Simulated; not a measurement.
GdCo5, space group P6/mmm: site moment.

Computed with an electronic-structure code: PBEsol with U = 6 eV on Gd f; plane-wave spin-polarised DFT, collinear, default PAW files, self-consistent single point. Run with cutoff 420 eV, 8×8×4 k-mesh, Fermi-Dirac occupations, smearing width 0.15 eV, initial order antiferro q=(0,0,1/2) +-+-+-+--+-+, supercell matrix ([1, 0, 0], [0, 1, 0], [0, 0, 2]), start orbitals atoms, starting moments 7 -7 2 -2 2 -2 2 -2 -2 2 -2 2 μB. The program's warnings: filled band counts differ across k points and other magnetic order. Functional: PBEsol with U = 6 eV on Gd f. The state is antiferromagnetic and need not be the lowest. The cell is a database entry; whether it is the phase that this substance takes at low temperature was not checked, so the results belong to this structure alone. The 4f shell is half filled, so it carries no orbital moment to first order.

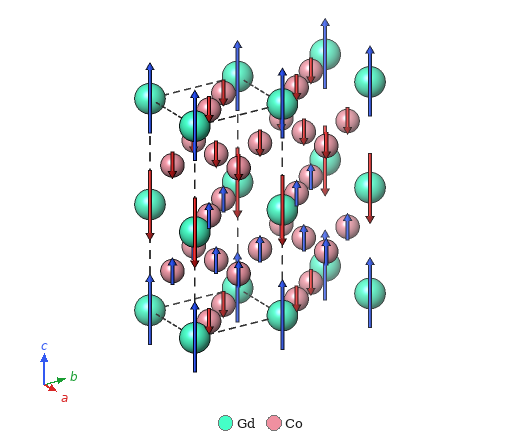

Site moment as arrows, the longest 7.05 μB. Up and down stand for the sign. Arrows give size and sign along the axis of quantisation, drawn up and down the page. Each arrow also spans its atom, so small moments look longer than they are. The two directions have two colours. 1×2×1 cells are drawn. Some periodic images of atoms are drawn too.

In doubt: warnings of the run leave room for a lower electronic state, so energies may not be the lowest and differences between runs may mislead.

Q: Describe the result.

Of the site moment by atom, the largest in size is 7.05 μB, on Gd1. By Hund's rule a half-filled 4f shell holds seven parallel spins, so Gd carries about 7 μB. Opposed moments of equal size cancel, so the cell has no net moment. Symmetry leaves 3 kinds of site among the 12 atoms, and equivalent atoms carry values of equal size.

Cost of the run (SCF, PBEsol+U, spin-polarised, GdCo5, 12 atoms, k-mesh 8×8×4, cutoff 420 eV): 3.2 min of wall time on 4 threads of Arm Neoverse V2, shared host.

[Hosts, paths, dates, database ids (printed as entryN), source tags and the programs' standing remarks are cut or masked in the printed files.]

[Where a cell is said to come from a database of computed structures, the database is the Materials Project.]
